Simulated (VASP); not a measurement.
**Run report: BN, single-point calculation (part 1 of 3)**

- system: BN (Cm, 2 atoms in the cell)
- method: DFT, plane waves, PAW, settings varied from a PBE run (VASP 6.6.1)

The structure derives from a Materials Project entry. The geometry comes from this level: r2scan-rvv10 (a point of a series of strains).

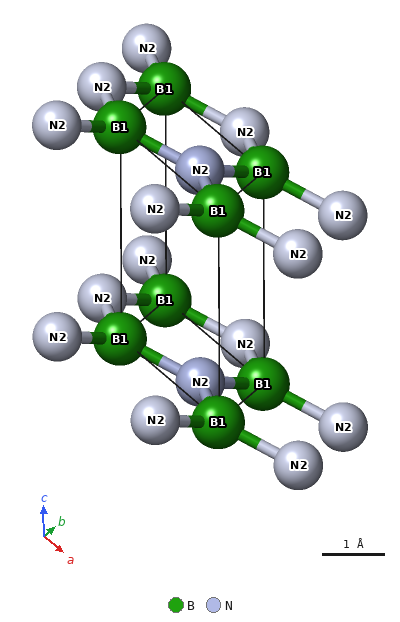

Figure 1. The structure (ball-and-stick view of the cell of the calculation, seen slightly off an axis; neighbours outside the cell are drawn fainter; atoms are numbered from 1 in the order of the input).

**INCAR**
```
ENCUT = 520.000000
GGA = PE
PREC = Accurate
IBRION = -1
ISIF = 2
NBANDS = 11
NSW = 0
LASPH = .TRUE.
LCHARG = .FALSE.
LWAVE = .FALSE.
LREAL = .FALSE.
ISMEAR = 0
SIGMA = 0.2
EDIFF = 1e-05
NELM = 87
```

**KPOINTS**
```
KPOINTS created by Atomic Simulation Environment
0
Gamma
12 12 12
0 0 0
```

**POSCAR**
```
B  N
 1.0000000000000000
     2.5907632342000002    0.0028926952000000   -0.2444864326000000
    -1.2853354387000000    2.2494328870000002    0.2445297637000000
    -0.9630888975000000   -0.9462261302000000    3.3134103185999999
 B   N
   1   1
Cartesian
  1.2992082218720444  2.2388002838966607 -0.0198670452249525
  0.3290223338956540 -0.2077806225303792  3.2083796488443781
```

Run on 1 CPU thread, shared host.

Launch command:
```bash
mpirun -np 1 vasp_std
```

**OSZICAR**
```
N       E                     dE             d eps       ncg     rms          rms(c)
DAV:   1     0.123852648419E+02    0.12385E+02   -0.45514E+03 19371   0.680E+02
DAV:   2    -0.180546017058E+02   -0.30440E+02   -0.29307E+02 22953   0.154E+02
DAV:   3    -0.188521097770E+02   -0.79751E+00   -0.79614E+00 23334   0.230E+01
DAV:   4    -0.188545414950E+02   -0.24317E-02   -0.24317E-02 20902   0.142E+00
DAV:   5    -0.188545510311E+02   -0.95362E-05   -0.95361E-05 23323   0.793E-02    0.728E+00
DAV:   6    -0.175486849852E+02    0.13059E+01   -0.52601E+00 22012   0.122E+01    0.326E+00
DAV:   7    -0.174593694817E+02    0.89316E-01   -0.15112E-01 23299   0.314E+00    0.205E+00
DAV:   8    -0.174305593531E+02    0.28810E-01   -0.89007E-02 23599   0.184E+00    0.208E-01
DAV:   9    -0.174305719835E+02   -0.12630E-04   -0.27756E-03 21139   0.394E-01    0.118E-01
DAV:  10    -0.174308852919E+02   -0.31331E-03   -0.47292E-04 21481   0.161E-01    0.212E-02
DAV:  11    -0.174309041062E+02   -0.18814E-04   -0.40356E-05 22598   0.423E-02    0.186E-02
DAV:  12    -0.174309042556E+02   -0.14939E-06   -0.81792E-06 17752   0.186E-02
   1 F= -.17430904E+02 E0= -.17430904E+02  d E =-.295884E-12
```

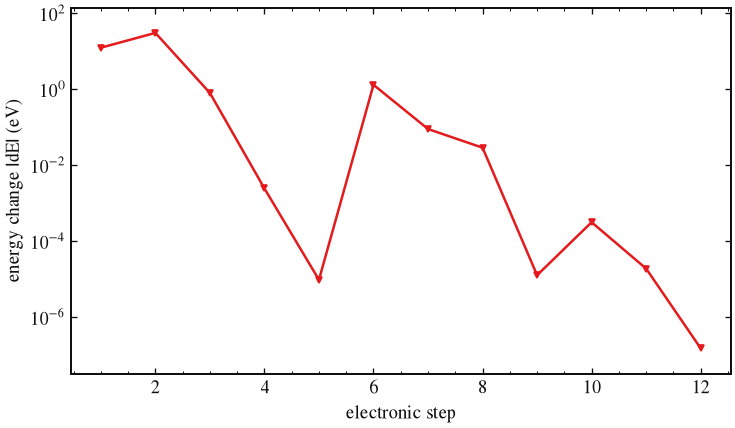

Figure 2. Convergence of the self-consistent field: energy change |dE| against the electronic step. It takes 12 electronic steps. The density is held fixed in the first few steps, and dE rises again when its update begins.

**Parts of OUTCAR**
```
k-points           NKPTS =    868   k-points in BZ     NKDIM =    868   number of bands    NBANDS=     11

   NELECT =       8.0000    total number of electrons

   dimension x,y,z NGX =    20 NGY =   20 NGZ =   28
   dimension x,y,z NGXF=    40 NGYF=   40 NGZF=   56

  energy-cutoff  :      520.00
  volume of cell :       19.09
      direct lattice vectors                 reciprocal lattice vectors
     2.590763234  0.002892695 -0.244486433     0.402469511  0.210714401  0.177158074
    -1.285335439  2.249432887  0.244529764     0.011613964  0.437251728  0.128243788
    -0.963088898 -0.946226130  3.313410319     0.028839886 -0.016721216  0.305411412

 k-points in reciprocal lattice and weights: KPOINTS created by Atomic Simulation Env
   0.00000000  0.00000000  0.00000000       0.001
   0.08333333 -0.00000000  0.00000000       0.001
   0.00000000  0.08333333 -0.08333333       0.001
   0.16666667 -0.00000000 -0.00000000       0.001
   0.00000000  0.16666667 -0.16666667       0.001
   0.25000000 -0.00000000  0.00000000       0.001
   0.00000000  0.25000000 -0.25000000       0.001
   0.33333333 -0.00000000 -0.00000000       0.001
   0.00000000  0.33333333 -0.33333333       0.001
   0.41666667 -0.00000000  0.00000000       0.001
  -0.00000000  0.41666667 -0.41666667       0.001
   0.50000000 -0.00000000  0.00000000       0.001
  -0.00000000  0.50000000  0.50000000       0.001
   0.00000000  0.08333333 -0.00000000       0.001
   0.08333333 -0.00000000 -0.08333333       0.001
   0.08333333  0.08333333 -0.00000000       0.001
   0.08333333  0.08333333 -0.16666667       0.001
   0.16666667  0.08333333 -0.00000000       0.001
   0.08333333  0.16666667 -0.25000000       0.001
   0.25000000  0.08333333  0.00000000       0.001
   0.08333333  0.25000000 -0.33333333       0.001
   0.33333333  0.08333333 -0.00000000       0.001
   0.08333333  0.33333333 -0.41666667       0.001
   0.41666667  0.08333333  0.00000000       0.001
   0.08333333  0.41666667  0.50000000       0.001
   0.50000000  0.08333333 -0.00000000       0.001
   0.08333333  0.50000000  0.41666667       0.001
  -0.41666667  0.08333333  0.00000000       0.001
   0.08333333 -0.41666667  0.33333333       0.001
  -0.33333333  0.08333333  0.00000000       0.001
   0.08333333 -0.33333333  0.25000000       0.001
  -0.25000000  0.08333333  0.00000000       0.001
   0.08333333 -0.25000000  0.16666667       0.001
  -0.16666667  0.08333333  0.00000000       0.001
   0.08333333 -0.16666667  0.08333333       0.001
  -0.08333333  0.08333333  0.00000000       0.001
  -0.00000000  0.16666667  0.00000000       0.001
   0.16666667 -0.00000000 -0.16666667       0.001
   0.08333333  0.16666667  0.00000000       0.001
   0.16666667  0.08333333 -0.25000000       0.001
   0.16666667  0.16666667  0.00000000       0.001
   0.16666667  0.16666667 -0.33333333       0.001
   0.25000000  0.16666667  0.00000000       0.001
   0.16666667  0.25000000 -0.41666667       0.001
   0.33333333  0.16666667 -0.00000000       0.001
   0.16666667  0.33333333  0.50000000       0.001
   0.41666667  0.16666667 -0.00000000       0.001
   0.16666667  0.41666667  0.41666667       0.001
   0.50000000  0.16666667 -0.00000000       0.001
   0.16666667  0.50000000  0.33333333       0.001
  -0.41666667  0.16666667 -0.00000000       0.001
   0.16666667 -0.41666667  0.25000000       0.001
  -0.33333333  0.16666667  0.00000000       0.001
   0.16666667 -0.33333333  0.16666667       0.001
  -0.25000000  0.16666667  0.00000000       0.001
   0.16666667 -0.25000000  0.08333333       0.001
  -0.16666667  0.16666667  0.00000000       0.001
  -0.08333333  0.16666667  0.00000000       0.001
   0.16666667 -0.08333333 -0.08333333       0.001
   0.00000000  0.25000000  0.00000000       0.001
   0.25000000  0.00000000 -0.25000000       0.001
   0.08333333  0.25000000  0.00000000       0.001
   0.25000000  0.08333333 -0.33333333       0.001
   0.16666667  0.25000000 -0.00000000       0.001
   0.25000000  0.16666667 -0.41666667       0.001
   0.25000000  0.25000000  0.00000000       0.001
   0.25000000  0.25000000  0.50000000       0.001
   0.33333333  0.25000000  0.00000000       0.001
   0.25000000  0.33333333  0.41666667       0.001
   0.41666667  0.25000000  0.00000000       0.001
   0.25000000  0.41666667  0.33333333       0.001
   0.50000000  0.25000000 -0.00000000       0.001
   0.25000000  0.50000000  0.25000000       0.001
  -0.41666667  0.25000000  0.00000000       0.001
   0.25000000 -0.41666667  0.16666667       0.001
  -0.33333333  0.25000000  0.00000000       0.001
   0.25000000 -0.33333333  0.08333333       0.001
  -0.25000000  0.25000000  0.00000000       0.001
  -0.16666667  0.25000000  0.00000000       0.001
   0.25000000 -0.16666667 -0.08333333       0.001
  -0.08333333  0.25000000 -0.00000000       0.001
   0.25000000 -0.08333333 -0.16666667       0.001
   0.00000000  0.33333333  0.00000000       0.001
   0.33333333  0.00000000 -0.33333333       0.001
   0.08333333  0.33333333  0.00000000       0.001
   0.33333333  0.08333333 -0.41666667       0.001
   0.16666667  0.33333333  0.00000000       0.001
   0.33333333  0.16666667  0.50000000       0.001
   0.25000000  0.33333333 -0.00000000       0.001
   0.33333333  0.25000000  0.41666667       0.001
   0.33333333  0.33333333  0.00000000       0.001
   0.33333333  0.33333333  0.33333333       0.001
   0.41666667  0.33333333  0.00000000       0.001
   0.33333333  0.41666667  0.25000000       0.001
   0.50000000  0.33333333 -0.00000000       0.001
   0.33333333  0.50000000  0.16666667       0.001
  -0.41666667  0.33333333  0.00000000       0.001
   0.33333333 -0.41666667  0.08333333       0.001
  -0.33333333  0.33333333  0.00000000       0.001
  -0.25000000  0.33333333  0.00000000       0.001
   0.33333333 -0.25000000 -0.08333333       0.001
  -0.16666667  0.33333333  0.00000000       0.001
   0.33333333 -0.16666667 -0.16666667       0.001
  -0.08333333  0.33333333 -0.00000000       0.001
   0.33333333 -0.08333333 -0.25000000       0.001
   0.00000000  0.41666667  0.00000000       0.001
   0.41666667  0.00000000 -0.41666667       0.001
   0.08333333  0.41666667  0.00000000       0.001
   0.41666667  0.08333333  0.50000000       0.001
   0.16666667  0.41666667 -0.00000000       0.001
   0.41666667  0.16666667  0.41666667       0.001
   0.25000000  0.41666667 -0.00000000       0.001
   0.41666667  0.25000000  0.33333333       0.001
   0.33333333  0.41666667 -0.00000000       0.001
   0.41666667  0.33333333  0.25000000       0.001
   0.41666667  0.41666667  0.00000000       0.001
   0.41666667  0.41666667  0.16666667       0.001
   0.50000000  0.41666667 -0.00000000       0.001
   0.41666667  0.50000000  0.08333333       0.001
  -0.41666667  0.41666667 -0.00000000       0.001
  -0.33333333  0.41666667  0.00000000       0.001
   0.41666667 -0.33333333 -0.08333333       0.001
  -0.25000000  0.41666667 -0.00000000       0.001
   0.41666667 -0.25000000 -0.16666667       0.001
  -0.16666667  0.41666667 -0.00000000       0.001
   0.41666667 -0.16666667 -0.25000000       0.001
  -0.08333333  0.41666667 -0.00000000       0.001
   0.41666667 -0.08333333 -0.33333333       0.001
   0.00000000  0.50000000  0.00000000       0.001
   0.50000000 -0.00000000  0.50000000       0.001
   0.08333333  0.50000000 -0.00000000       0.001
   0.50000000  0.08333333  0.41666667       0.001
   0.16666667  0.50000000  0.00000000       0.001
   0.50000000  0.16666667  0.33333333       0.001
   0.25000000  0.50000000  0.00000000       0.001
   0.50000000  0.25000000  0.25000000       0.001
   0.33333333  0.50000000 -0.00000000       0.001
   0.50000000  0.33333333  0.16666667       0.001
   0.41666667  0.50000000  0.00000000       0.001
   0.50000000  0.41666667  0.08333333       0.001
   0.50000000  0.50000000  0.00000000       0.001
   0.00000000 -0.00000000  0.08333333       0.001
   0.08333333 -0.00000000  0.08333333       0.001
  -0.00000000  0.08333333 -0.16666667       0.001
   0.16666667 -0.00000000  0.08333333       0.001
   0.00000000  0.16666667 -0.25000000       0.001
   0.25000000 -0.00000000  0.08333333       0.001
   0.00000000  0.25000000 -0.33333333       0.001
   0.33333333 -0.00000000  0.08333333       0.001
   0.00000000  0.33333333 -0.41666667       0.001
   0.41666667  0.00000000  0.08333333       0.001
  -0.00000000  0.41666667  0.50000000       0.001
   0.50000000 -0.00000000  0.08333333       0.001
  -0.00000000  0.50000000  0.41666667       0.001
  -0.41666667 -0.00000000  0.08333333       0.001
  -0.00000000 -0.41666667  0.33333333       0.001
  -0.33333333  0.00000000  0.08333333       0.001
   0.00000000 -0.33333333  0.25000000       0.001
  -0.25000000 -0.00000000  0.08333333       0.001
  -0.00000000 -0.25000000  0.16666667       0.001
  -0.16666667 -0.00000000  0.08333333       0.001
  -0.00000000 -0.16666667  0.08333333       0.001
   0.00000000  0.08333333  0.08333333       0.001
   0.08333333 -0.00000000 -0.16666667       0.001
   0.08333333  0.08333333  0.08333333       0.001
   0.08333333  0.08333333 -0.25000000       0.001
   0.16666667  0.08333333  0.08333333       0.001
   0.08333333  0.16666667 -0.33333333       0.001
   0.25000000  0.08333333  0.08333333       0.001
   0.08333333  0.25000000 -0.41666667       0.001
   0.33333333  0.08333333  0.08333333       0.001
   0.08333333  0.33333333  0.50000000       0.001
   0.41666667  0.08333333  0.08333333       0.001
   0.08333333  0.41666667  0.41666667       0.001
   0.50000000  0.08333333  0.08333333       0.001
   0.08333333  0.50000000  0.33333333       0.001
  -0.41666667  0.08333333  0.08333333       0.001
   0.08333333 -0.41666667  0.25000000       0.001
  -0.33333333  0.08333333  0.08333333       0.001
   0.08333333 -0.33333333  0.16666667       0.001
  -0.25000000  0.08333333  0.08333333       0.001
   0.08333333 -0.25000000  0.08333333       0.001
  -0.08333333  0.08333333  0.08333333       0.001
   0.00000000  0.16666667  0.08333333       0.001
   0.16666667 -0.00000000 -0.25000000       0.001
   0.08333333  0.16666667  0.08333333       0.001
   0.16666667  0.08333333 -0.33333333       0.001
   0.16666667  0.16666667  0.08333333       0.001
   0.16666667  0.16666667 -0.41666667       0.001
   0.25000000  0.16666667  0.08333333       0.001
   0.16666667  0.25000000  0.50000000       0.001
   0.33333333  0.16666667  0.08333333       0.001
   0.16666667  0.33333333  0.41666667       0.001
   0.41666667  0.16666667  0.08333333       0.001
   0.16666667  0.41666667  0.33333333       0.001
   0.50000000  0.16666667  0.08333333       0.001
   0.16666667  0.50000000  0.25000000       0.001
  -0.41666667  0.16666667  0.08333333       0.001
   0.16666667 -0.41666667  0.16666667       0.001
  -0.33333333  0.16666667  0.08333333       0.001
   0.16666667 -0.33333333  0.08333333       0.001
  -0.16666667  0.16666667  0.08333333       0.001
  -0.08333333  0.16666667  0.08333333       0.001
   0.16666667 -0.08333333 -0.16666667       0.001
   0.00000000  0.25000000  0.08333333       0.001
   0.25000000 -0.00000000 -0.33333333       0.001
   0.08333333  0.25000000  0.08333333       0.001
   0.25000000  0.08333333 -0.41666667       0.001
   0.16666667  0.25000000  0.08333333       0.001
   0.25000000  0.16666667  0.50000000       0.001
   0.25000000  0.25000000  0.08333333       0.001
   0.25000000  0.25000000  0.41666667       0.001
   0.33333333  0.25000000  0.08333333       0.001
   0.25000000  0.33333333  0.33333333       0.001
   0.41666667  0.25000000  0.08333333       0.001
   0.25000000  0.41666667  0.25000000       0.001
   0.50000000  0.25000000  0.08333333       0.001
   0.25000000  0.50000000  0.16666667       0.001
  -0.41666667  0.25000000  0.08333333       0.001
   0.25000000 -0.41666667  0.08333333       0.001
  -0.25000000  0.25000000  0.08333333       0.001
  -0.16666667  0.25000000  0.08333333       0.001
   0.25000000 -0.16666667 -0.16666667       0.001
  -0.08333333  0.25000000  0.08333333       0.001
   0.25000000 -0.08333333 -0.25000000       0.001
   0.00000000  0.33333333  0.08333333       0.001
   0.33333333 -0.00000000 -0.41666667       0.001
   0.08333333  0.33333333  0.08333333       0.001
   0.33333333  0.08333333  0.50000000       0.001
   0.16666667  0.33333333  0.08333333       0.001
   0.33333333  0.16666667  0.41666667       0.001
   0.25000000  0.33333333  0.08333333       0.001
   0.33333333  0.25000000  0.33333333       0.001
   0.33333333  0.33333333  0.08333333       0.001
   0.33333333  0.33333333  0.25000000       0.001
   0.41666667  0.33333333  0.08333333       0.001
   0.33333333  0.41666667  0.16666667       0.001
   0.50000000  0.33333333  0.08333333       0.001
   0.33333333  0.50000000  0.08333333       0.001
  -0.33333333  0.33333333  0.08333333       0.001
  -0.25000000  0.33333333  0.08333333       0.001
   0.33333333 -0.25000000 -0.16666667       0.001
  -0.16666667  0.33333333  0.08333333       0.001
   0.33333333 -0.16666667 -0.25000000       0.001
  -0.08333333  0.33333333  0.08333333       0.001
   0.33333333 -0.08333333 -0.33333333       0.001
   0.00000000  0.41666667  0.08333333       0.001
   0.41666667 -0.00000000  0.50000000       0.001
   0.08333333  0.41666667  0.08333333       0.001
   0.41666667  0.08333333  0.41666667       0.001
   0.16666667  0.41666667  0.08333333       0.001
   0.41666667  0.16666667  0.33333333       0.001
   0.25000000  0.41666667  0.08333333       0.001
   0.41666667  0.25000000  0.25000000       0.001
   0.33333333  0.41666667  0.08333333       0.001
   0.41666667  0.33333333  0.16666667       0.001
   0.41666667  0.41666667  0.08333333       0.001
  -0.41666667  0.41666667  0.08333333       0.001
  -0.33333333  0.41666667  0.08333333       0.001
   0.41666667 -0.33333333 -0.16666667       0.001
  -0.25000000  0.41666667  0.08333333       0.001
   0.41666667 -0.25000000 -0.25000000       0.001
  -0.16666667  0.41666667  0.08333333       0.001
   0.41666667 -0.16666667 -0.33333333       0.001
  -0.08333333  0.41666667  0.08333333       0.001
   0.41666667 -0.08333333 -0.41666667       0.001
  -0.00000000  0.50000000  0.08333333       0.001
   0.50000000 -0.00000000  0.41666667       0.001
   0.08333333  0.50000000  0.08333333       0.001
   0.50000000  0.08333333  0.33333333       0.001
   0.16666667  0.50000000  0.08333333       0.001
   0.50000000  0.16666667  0.25000000       0.001
   0.25000000  0.50000000  0.08333333       0.001
   0.50000000  0.25000000  0.16666667       0.001
   0.50000000  0.50000000  0.08333333       0.001
  -0.41666667  0.50000000  0.08333333       0.001
   0.50000000 -0.41666667 -0.16666667       0.001
  -0.33333333  0.50000000  0.08333333       0.001
   0.50000000 -0.33333333 -0.25000000       0.001
  -0.25000000  0.50000000  0.08333333       0.001
   0.50000000 -0.25000000 -0.33333333       0.001
  -0.16666667  0.50000000  0.08333333       0.001
```

Time and hardware: the VASP run behind this (2 atoms in its input) needed 86 s (wall time) on one MPI rank of Intel Xeon Platinum 8488C. The machine was shared with other jobs.
